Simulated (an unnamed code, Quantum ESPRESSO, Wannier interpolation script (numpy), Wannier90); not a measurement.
# MnO: anomalous Hall and Nernst conductivities from Wannier functions, part 3 of 3

Aim: the intrinsic anomalous Hall and Nernst conductivities of MnO, and how far they are converged.

Quantum ESPRESSO and Wannier90; PBE, plane waves, spinors with spin–orbit coupling; Wannier interpolation.

So far. Step 2 (SCF on spinors): The run ends ferromagnetic, in the typed pattern.

## 9. Sums over the zone

Level of this step: Wannier interpolation of PBE plane-wave DFT on spinors with spin-orbit coupling, PseudoDojo norm-conserving fully relativistic potentials; rigid bands, intrinsic parts; majority spin along the axis (Wannier interpolation script (numpy)).

Now the model is summed over the zone. Several meshes show the convergence; the finer ones use the symmetry of the state to skip equivalent points.

A script takes Wannier90's subspace and gauge as they are, with no iterations of its own, and reads the exact spin matrices. Pairs of states closer than 0.02 eV are damped in the spin and orbital sums (the key broadening serves the optics alone). Meshes are rounded to multiples of the Wannier mesh, and the results are averaged over the point group, which imposes its zeros and equalities. Vectors are given as (σ_yz, σ_zx, σ_xy). The axis is that of the majority spin, which the programs print as a positive magnetization (up less down electrons); the magnetic moment of electrons points against their spin, so papers that count along it give the other sign.

File berry.in:

```
seed = w
model = wannier90
reduce_mesh = true
fermi_energy = 9.34078
temperature = 200
threads = 2
electrons = 13
moments = -2.327 -0.000 3.295  -0.121 0.000 0.171
meshes = 15 15 15  35 35 35  55 55 55
outer_window = -10.03 26.76
frozen_window = -10.03 12.34
broadening = 0.05
plane = -0.0 -0.5 -0.5  0 1 0  0 0 1
plane_points = 61
node_window = 0.2
node_mesh = 14
```

Run with:

```sh
$ python berry.py berry.in
```

The program printed:

```text
Wannier interpolation of Berry-phase quantities

 bands 32, functions 20, k-points 125 (5 5 5), neighbours 12
 states in the outer window: 28 to 30; frozen: 16 to 18
 subspace: Omega_I = 14.2841 A^2 [...]; least singular value of the projections 1.57e-01; [...]; share on the trial orbitals 0.9494
 total spread 21.4896 A^2
   n      centre (A)                     spread (A^2)
   1    2.1832    0.0000    2.1180     4.5615
   2    1.0902    0.0000    2.0204     3.5875
   3    1.9777    0.0000    1.3556     0.5997
   4    1.9722    0.0000    1.3349     0.7381
   5    1.9778    0.0000    1.4289     0.5851
   6    1.9789    0.0000    1.4412     0.7296
[...]
sums are averaged over 2 operations of the point group (1 with time reversal)
 Fermi level of the model for 13 electrons at 200 K: 9.3398 eV (-1 meV from the typed one)
 model ready after 5 s

 anomalous Hall conductivity at the Fermi level (S/cm)
   mesh            T = 0: yz          zx          xy    |  T: yz          zx          xy       seconds   points summed
   15   15   15        -25.2         0.0        32.3  |       -30.9         0.0        40.1       1.2      3375
   35   35   35        -25.8         0.0        30.9  |       -22.4         0.0        31.4       7.4     21875
   55   55   55        -23.6         0.0        32.8  |       -24.1         0.0        31.8      28.1     83875
 mesh 15 15 15: spin Hall z:xy x:yz y:zx     -12.7      -6.9      -7.4; orbital    -392.0    -561.6    -555.1; Nernst  -0.148   0.000   0.189
 mesh 35 35 35: spin Hall z:xy x:yz y:zx     -12.2      -5.0      -5.7; orbital    -406.3    -538.4    -543.2; Nernst  -0.101   0.000   0.116
 mesh 55 55 55: spin Hall z:xy x:yz y:zx     -12.3      -5.0      -5.5; orbital    -405.9    -534.6    -540.6; Nernst  -0.096   0.000   0.126
 largest part removed by the averaging on the shifted mesh 15 15 15 (noise of model and mesh): ahc 6, shc 5, ohc 47

 at the Fermi level, T = 200 K: states below 13.000, density of states 0.078 /eV a cell
 anomalous Nernst conductivity yz zx xy (A/(m K)):    -0.096     0.000     0.126
 plasma energies xx yy zz (eV):    0.224    0.202    0.247
 spin moment of the model (muB):   -2.883    0.000    4.083
 orbital moment about the atoms (muB):  -0.0032   0.0000   0.0045
 spin Hall conductivity ((hbar/e) S/cm); rows current, columns field
   x         0.0        9.0        0.0
            -9.4        0.0       -5.0
             0.0        6.3        0.0
   y        26.7        0.0       -6.0
             0.0      -11.5        0.0
            -5.5        0.0       -2.7
   z         0.0      -12.3        0.0
            11.7        0.0        9.8
             0.0       -9.1        0.0
 orbital (atom-centred) Hall conductivity ((hbar/e) S/cm); rows current, columns field
   x         0.0       42.4        0.0
            71.3        0.0     -534.6
             0.0      525.1        0.0
   y        28.0        0.0      490.7
             0.0      -51.9        0.0
          -540.6        0.0       17.3
   z         0.0     -405.9        0.0
           418.9        0.0       18.9
             0.0        8.0        0.0
 Berry curvature dipole D_ab:   0.0000   0.0078   0.0000  -0.0059   0.0000   0.0003   0.0000   0.0016   0.0000

[...]
curvature map on 61 x 61 points: largest |Omega| x y z (A^2)      179.2      235.7      234.7

 touching points of neighbouring bands within 0.2 eV: 2 found (0 s; the search isn't exhaustive)
    k (fractional)              lower band  E-EF (eV)  Chern number
  -0.0164   0.0622   0.0087       12      -0.045 line or unresolved
  -0.0120  -0.0235   0.0244       13      -0.007 line or unresolved

 done after 44 s
```

It took 44 s on 2 threads of Arm Neoverse V2, shared host; peak memory 0.22 GiB.

The model misses the run's bands near the Fermi energy by more than 50 meV r.m.s. or 400 meV, so its sums are not taken as properties.

This step gave:

```yaml
least_singular_value_of_the_projections: 0.1570
miss_along_the_path_near_the_fermi_energy_r_m_s: 0.0521 eV
miss_along_the_path_near_the_fermi_energy_largest: 0.2377 eV
```

## 10. Spin Hall conductivity by postw90

postw90 gives one component by its own formula, as a check of size and sign.

File w.win:

```
(the same file with)
berry = true
berry_task = shc
shc_method = qiao
berry_kmesh = 25 25 25
shc_alpha = 1
shc_beta = 2
shc_gamma = 3
kubo_adpt_smr = false
kubo_smr_fixed_en_width = 0.1
fermi_energy_min = 8.3408
fermi_energy_max = 10.3408
fermi_energy_step = 0.1
```

Run with:

```sh
$ OMP_NUM_THREADS=1 mpirun -n 2 postw90.x w > shc.out
```

The program printed:

```text
[excerpt: banners, tables of k-points and intermediate centres left out]
                                    SYSTEM
                                    ------
                              Lattice Vectors (Ang)
                    a_1     2.971294  -1.716981   0.000000
                    a_2     2.971294   1.716981   0.000000
                    a_3    -1.984629   0.000000   2.810309
                   Unit Cell Volume:      28.67446  (Ang^3)
                        Reciprocal-Space Vectors (Ang^-1)
                    b_1     1.057315  -1.829719   0.746671
                    b_2     1.057315   1.829719   0.746671
                    b_3    -0.000000   0.000000   2.235763
 *----------------------------------------------------------------------------*
 |   Site       Fractional Coordinate          Cartesian Coordinate (Ang)     |
 +----------------------------------------------------------------------------+
 | mn   1   0.50020   0.50020   0.50067   |    1.97884   0.00000   1.40702    |
 | o    1   0.74980   0.74980   0.24934   |    3.96093  -0.00000   0.70071    |
 *----------------------------------------------------------------------------*
 *-------------------------------- POSTW90 -----------------------------------*
 |  Number of Wannier Functions               :                20             |
 |  Number of electrons per state             :                 1             |
 |  Scissor shift applied to conduction bands :             0.000             |
 |  Number of valence bands                   :       not defined             |
 |  Fermi energy     :      21 steps from    8.341 to   10.341 eV             |
 |  Output verbosity (1=low, 5=high)          :                 1             |
 |  Timing Level (1=low, 5=high)              :                 1             |
[... cut ...]
 +----------------------------------------------------------------------------+
 | Completeness relation is fully satisfied [Eq. (B1), PRB 56, 12847 (1997)]  |
 +----------------------------------------------------------------------------+
 |                  b_k Vectors (Ang^-1) and Weights (Ang^2)                  |
 |                  ----------------------------------------                  |
 |            No.         b_k(x)      b_k(y)      b_k(z)        w_b           |
 |            ---        --------------------------------     --------        |
 +----------------------------------------------------------------------------+
 |                           b_k Directions (Ang^-1)                          |
 |                           -----------------------                          |
 |            No.           x           y           z                         |
 |            ---        --------------------------------                     |
 +----------------------------------------------------------------------------+
 Reading restart information from file w.chk :
 written on   at 21:33:29 ... done
 Reading overlaps from w.mmn in get_AA_R
 Reading spin matrices from w.spn in get_SS_R : Created
 Reading spin matrices from w.spn in get_SHC_R : Created
 Reading overlaps from w.mmn in get_SHC_R
 Properties calculated in module  b e r r y
   * Spin Hall Conductivity
     Qiao's SHC (Phys.Rev.B 98.214402)
     Fermi energy scan
 Calculation started
   k-points       wall      diff
 Interpolation grid: 25 25 25
 Using fixed smearing
       fixed smearing width    0.100 eV
 Output data files related to Spin Hall conductivity:
   * w-shc-fermiscan.dat
 All done: postw90 exiting
```

Hardware: 2 MPI ranks.

The component asked for, z:xy, has its spin off the axis of the moments.

T = 0 K, mesh [25, 25, 25]. Table of spin Hall conductivity, z:xy by shift of the Fermi energy, zero at the Fermi energy typed for the model:

```csv
shift of the Fermi energy (eV),"spin Hall conductivity, z:xy ((hbar/e) S/cm)"
-1.000,6.3
-0.900,0.2
-0.800,9.6
-0.700,15.5
-0.600,12
-0.500,10.4
-0.400,8.5
-0.300,4.8
-0.200,0.3
-0.100,-5.6
0.000,-7
0.100,-3.3
0.200,-2.2
0.300,-1.5
0.400,-1.2
0.500,-0.7
0.600,-4.4
0.700,-6.3
0.800,-8.4
0.900,-10.5
1.000,-14.5
```

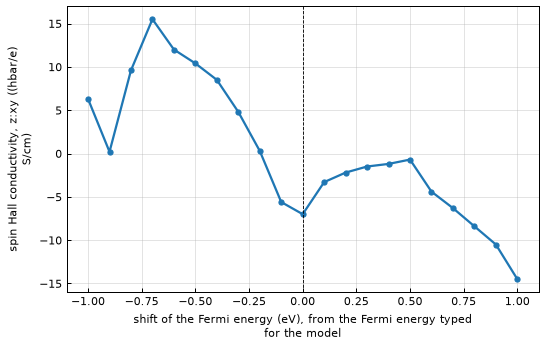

Spin Hall conductivity, z:xy, plotted against shift of the Fermi energy.

The scan is centred on the Fermi energy typed for the model. At zero temperature and on this coarse mesh it is a rough check.

## 11. Summary of results

| Item | Value |
| --- | --- |
| Hall conductivities | none obtained |

**Reading.** No Hall value is taken from this chain: the model missed its limits, as told above.

[Logs and program files are shortened in this print: banners, set-up blocks, solver, clock and traceback lines can be left out without a mark of their own.]

[Logs are printed without paths, hosts, clocks, repeated set-up lines and the standing remarks that a program may print on its own settings, such as how far it seeks lower states.]

[Hosts, paths, dates, database ids (printed as entryN), source tags and the programs' standing remarks are cut or masked in the printed files.]

[Where a cell is said to come from a database of computed structures, the database is the Materials Project.]

[Lattice constants of own cells that a recipe calls measured were typed without a cited source.]

[This study's Quantum ESPRESSO runs used version 7.5.]
